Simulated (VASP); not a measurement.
# A VASP study of Al2CoO4 (r2SCAN): structure first, properties next, part 4 of 6

Aim: relax Al2CoO4, then compute properties on the relaxed cell. The start is a computed cell from the Materials Project.

VASP 6.6.1; r2SCAN, spin-polarised from a ferromagnetic start; plane waves and PAW (Al, Co, O).

Still holding for the runs below: The magnetic state follows from one typed start and may not be the lowest. Experiment finds antiferromagnetic order in this phase (below 6.5 K, arxiv:1607.05309), so this ferromagnetic run describes another state.

So far, gap on the k-mesh (eV): step 2 (relaxing cell and atoms (r2SCAN)) 2.10; step 3 (single point with fields (r2SCAN)) 2.10. The relaxed cell has a = 8.088 Å (conventional setting).

## (5) Density of states (r2SCAN)

Here the states are counted by energy and projected on the atoms. The mesh is finer than in the run before.

INCAR reads:

```
SYSTEM = Al2CoO4
PREC = Accurate
ENCUT = 520
EDIFF = 1E-06
NELM = 100
ISMEAR = -5
SIGMA = 0.05
LREAL = .FALSE.
ALGO = Normal
METAGGA = R2SCAN
LASPH = .TRUE.
NBANDS = 82
ISPIN = 2
MAGMOM = 0.003 0.003 0.003 0.003 2.647 2.647 0.056 0.056 0.056 0.056 0.056 0.056 0.056 0.056
LMAXMIX = 4
LORBIT = 11
LWAVE = .FALSE.
LCHARG = .FALSE.
KPAR = 8
NEDOS = 2001
```

POSCAR reads:

```
Al2CoO4
1.0
    0.0000000000      4.0440252571      4.0440252571
    4.0440252571      0.0000000000      4.0440252571
    4.0440252571      4.0440252571      0.0000000000
Al Co O
4 2 8
Direct
    0.6250000000      0.1250000000      0.6250000000
    0.1250000000      0.6250000000      0.6250000000
    0.6250000000      0.6250000000      0.1250000000
    0.6250000000      0.6250000000      0.6250000000
    0.0000000000      0.0000000000      0.0000000000
    0.2500000000      0.2500000000      0.2500000000
    0.3894339991      0.8316980128      0.3894339991
    0.8605660009      0.8605660009      0.8605660009
    0.3894339991      0.3894339991      0.8316980128
    0.8316980128      0.3894339991      0.3894339991
    0.4183019872      0.8605660009      0.8605660009
    0.8605660009      0.8605660009      0.4183019872
    0.3894339991      0.3894339991      0.3894339991
    0.8605660009      0.4183019872      0.8605660009
```

KPOINTS reads:

```
Automatic mesh
0
Gamma
7 7 7
0 0 0
```

Potentials, in the order of the species: Al, Co and O (PBE family, release 64).

Launch:

```sh
> mpirun -np 8 vasp_std
```

The log of the run:

```text
[... set-up lines as in an earlier step ...]
 entering main loop
       N       E                     dE             d eps       ncg     rms          rms(c)
DAV:   1     0.681108942234E+03    0.68111E+03   -0.32244E+04  6560   0.101E+03
DAV:   2    -0.841776382897E+02   -0.76529E+03   -0.67698E+03  6952   0.301E+02
DAV:   3    -0.173458186758E+03   -0.89281E+02   -0.84618E+02  7262   0.110E+02
DAV:   4    -0.176255001007E+03   -0.27968E+01   -0.27736E+01  7672   0.202E+01
DAV:   5    -0.176327715816E+03   -0.72715E-01   -0.72675E-01  9280   0.312E+00    0.341E+01
DAV:   6    -0.147829448607E+03    0.28498E+02   -0.12064E+02  9192   0.679E+01    0.665E+01
DAV:   7    -0.136659908070E+03    0.11170E+02   -0.35865E+01  8392   0.862E+01    0.134E+01
DAV:   8    -0.138833978426E+03   -0.21741E+01   -0.95024E+00  8536   0.148E+01    0.757E+00
DAV:   9    -0.139690929631E+03   -0.85695E+00   -0.79633E-01  9202   0.632E+00    0.320E+00
DAV:  10    -0.139727475465E+03   -0.36546E-01   -0.17506E-01  8902   0.391E+00    0.217E+00
DAV:  11    -0.139756705564E+03   -0.29230E-01   -0.36991E-02  7628   0.142E+00    0.924E-01
DAV:  12    -0.139757076371E+03   -0.37081E-03   -0.56384E-03  8584   0.437E-01    0.421E-01
DAV:  13    -0.139755732793E+03    0.13436E-02   -0.12668E-03  9200   0.617E-01    0.136E-01
DAV:  14    -0.139755786321E+03   -0.53529E-04   -0.98010E-04  9840   0.299E-01    0.327E-02
DAV:  15    -0.139755813145E+03   -0.26824E-04   -0.23159E-04  7310   0.600E-02    0.193E-02
DAV:  16    -0.139755810009E+03    0.31362E-05   -0.15523E-05  8032   0.174E-02    0.962E-03
DAV:  17    -0.139755806186E+03    0.38225E-05   -0.12567E-06  5964   0.900E-03    0.444E-03
DAV:  18    -0.139755807477E+03   -0.12907E-05   -0.80894E-07  4044   0.101E-02    0.152E-03
DAV:  19    -0.139755807734E+03   -0.25713E-06   -0.23699E-07  3758   0.206E-03
   1 F= -.13975581E+03 E0= -.13975581E+03  d E =0.000000E+00  mag=     6.0000
```

Elapsed: 5.9 min, on 8 MPI ranks of AMD EPYC 9R45, shared host; peak memory 5 GiB; 38 min of CPU time.

From OUTCAR (step 5):

```text
   k-points           NKPTS =     20   k-points in BZ     NKDIM =     20   number of bands    NBANDS=     82

   NELECT =      78.0000    total number of electrons

 E-fermi :   7.0316

 k-point     2 :       0.1429    0.0000    0.0000
  band No.  band energies     occupation
    ...
     38       5.6544      1.00000
     39       5.6544      1.00000
     40       5.8274      1.00000
     41       6.0748      1.00000
     42       6.0748      1.00000
     43      10.5254      0.00000
     44      13.9367      0.00000
     45      14.3043      0.00000
     46      14.3043      0.00000
     47      14.5704      0.00000
    ...

 k-point     3 :       0.2857    0.0000    0.0000
  band No.  band energies     occupation
    ...
     38       5.4666      1.00000
     39       5.6654      1.00000
     40       5.6654      1.00000
     41       5.9854      1.00000
     42       5.9854      1.00000
     43      11.3057      0.00000
     44      13.5476      0.00000
     45      14.6552      0.00000
     46      14.6840      0.00000
     47      14.6840      0.00000
    ...

  Total        0.0509563      0.0509563      0.0509563      0.0000000      0.0000000      0.0000000
  in kB        0.6172153      0.6172153      0.6172153      0.0000000      0.0000000      0.0000000
  external PRESSURE =       0.6172153 kB  Pullay stress =       0.0000000 kB

 POSITION                                       TOTAL-FORCE (eV/Angst)
 -----------------------------------------------------------------------------------
      3.03302      5.05503      3.03302         0.000000     -0.000000      0.000000
      5.05503      3.03302      3.03302         0.000000      0.000000      0.000000
      3.03302      3.03302      5.05503         0.000000     -0.000000      0.000000
      5.05503      5.05503      5.05503         0.000000     -0.000000      0.000000
      0.00000      0.00000      0.00000         0.000000      0.000000      0.000000
      2.02201      2.02201      2.02201         0.000000     -0.000000      0.000000
      4.93829      3.14976      4.93829        -0.003224      0.003224     -0.003224
      6.96030      6.96030      6.96030        -0.003224     -0.003224     -0.003224
      4.93829      4.93829      3.14976        -0.003224     -0.003224      0.003224
      3.14976      4.93829      4.93829         0.003224     -0.003224     -0.003224
      6.96030      5.17177      5.17177        -0.003224      0.003224      0.003224
      5.17177      5.17177      6.96030         0.003224      0.003224     -0.003224
      3.14976      3.14976      3.14976         0.003224      0.003224      0.003224
      5.17177      6.96030      5.17177         0.003224     -0.003224      0.003224
 -----------------------------------------------------------------------------------
    total drift:                               -0.000000     -0.000000      0.000000

  FREE ENERGIE OF THE ION-ELECTRON SYSTEM (eV)
  ---------------------------------------------------
  free  energy   TOTEN  =      -139.7558077342 eV

  energy  without entropy=     -139.7558077342  energy(sigma->0) =     -139.75580773

[... 11 parts as in an earlier step ...]

[... 11 further parts left out ...]
```

Numbers from this step:

```yaml
irreducible_k_points: 20
free_energy_toten: -139.7558 eV
fermi_energy: 7.032 eV
pressure: 0.06172 GPa
valence_top_at_k: 0.4286, 0.4286, 0
conduction_bottom_at_k: 0.2857, 0, 0
least_direct_gap_at_k: -0.4286, 0.2857, 0
gap_on_the_k_mesh: 2.086 eV
least_direct_gap_on_the_k_mesh: 2.194 eV
```

The density of states has structure finer than the step of the table below, so its rows give means over 1 eV, whole bins alone (the curve runs from -12.0 to 7.99 eV). Peaks (eV: height): total down -3.6: 13.6, -3.0: 13.7, -0.3: 19.4, 2.3: 16.5; total up -3.7: 13.1, -3.3: 11.4, -1.5: 14.3, -1.3: 18.0; O p up -4.1: 6.42, -3.7: 7.39, -3.3: 7.79, -1.3: 5.48; O p down -4.0: 6.22, -3.8: 8.66, -3.6: 8.77, -3.0: 9.44; Co d up -2.2: 4.32, -2.1: 4.69, -1.5: 9.51, -1.3: 10.0.

States under -12.0 eV and over 8.0 eV are left out. The density of states by energy, zero at the valence-band top; means over each step; 7 of 16 lines; values in states/eV/cell:

| energy (eV) | total down | total up | O p up | O p down | Co d up | Co d down | Co p up |
| --- | --- | --- | --- | --- | --- | --- | --- |
| -9 | 0 | 0 | 0 | 0 | 0 | 0 | 0 |
| -8 | 1.15 | 2.92 | 1.34 | 0.524 | 0.184 | 0.0151 | 0.0567 |
| -7 | 5.21 | 3.97 | 1.85 | 2.51 | 0.251 | 0.152 | 0.0347 |
| -6 | 2.08 | 3.36 | 1.68 | 1.09 | 0.445 | 0.0557 | 0.0396 |
| -5 | 3.81 | 5.17 | 2.47 | 2.22 | 1.25 | 0.131 | 0.0771 |
| -4 | 7.03 | 6.38 | 3.66 | 4.42 | 0.887 | 0.476 | 0.0472 |
| -3 | 4.77 | 2.25 | 1.52 | 3.28 | 0.0964 | 0.239 | 0.0265 |
| -2 | 0 | 5.34 | 0.840 | 0 | 3.85 | 0 | 0.0667 |
| -1 | 0 | 4.68 | 1.41 | 0 | 2.65 | 0 | 0.109 |
| 0 | 4.02 | 0 | 0 | 0.299 | 0 | 3.46 | 0 |
| 1 | 0 | 0 | 0 | 0 | 0 | 0 | 0 |
| 2 | 3.24 | 0 | 0 | 0.223 | 0 | 2.49 | 0 |
| 3 | 2.76 | 0.00800 | 4.2e-4 | 0.192 | 0 | 2.33 | 2.8e-6 |
| 4 | 0.0716 | 0.148 | 0.0182 | 0.00606 | 1.5e-4 | 2.0e-4 | 0.00128 |
| 5 | 0.242 | 0.424 | 0.0777 | 0.0338 | 0.00289 | 0.00337 | 0.00519 |
| 6 | 0.529 | 0.846 | 0.160 | 0.0961 | 0.0196 | 0.0168 | 0.0222 |
| 7 | 1.05 | 1.34 | 0.168 | 0.154 | 0.0569 | 0.0511 | 0.0744 |

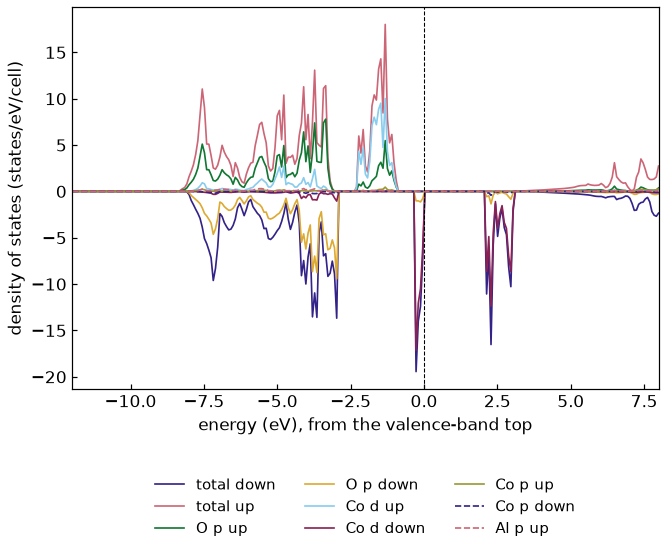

Density of states against energy. Down spins are drawn negative.

The gap on this mesh is 2.09 eV. In the top eV of the valence band the largest shares in the PAW spheres are Co d 85 % and O p 8 %; in the lowest eV of the conduction band, Co d 80 % and O p 7 %. The rest lies in smaller channels or between the spheres.

(Part 4 of 6 ends here.)

[Lines on the potential files, build, host, timing and source positions are cut from VASP's logs without a mark.]

[Logs are printed without paths, hosts, clocks, repeated set-up lines and the standing remarks that a program may print on its own settings, such as how far it seeks lower states.]

[Hosts, paths, dates, database ids (printed as entryN), source tags and the programs' standing remarks are cut or masked in the printed files.]

[A measured line is paired with the nearest computed mode of its activity, which favours agreement.]

[In band tables of VASP the shares of atoms and orbitals are scaled to a sum of 1 inside the atoms' spheres.]
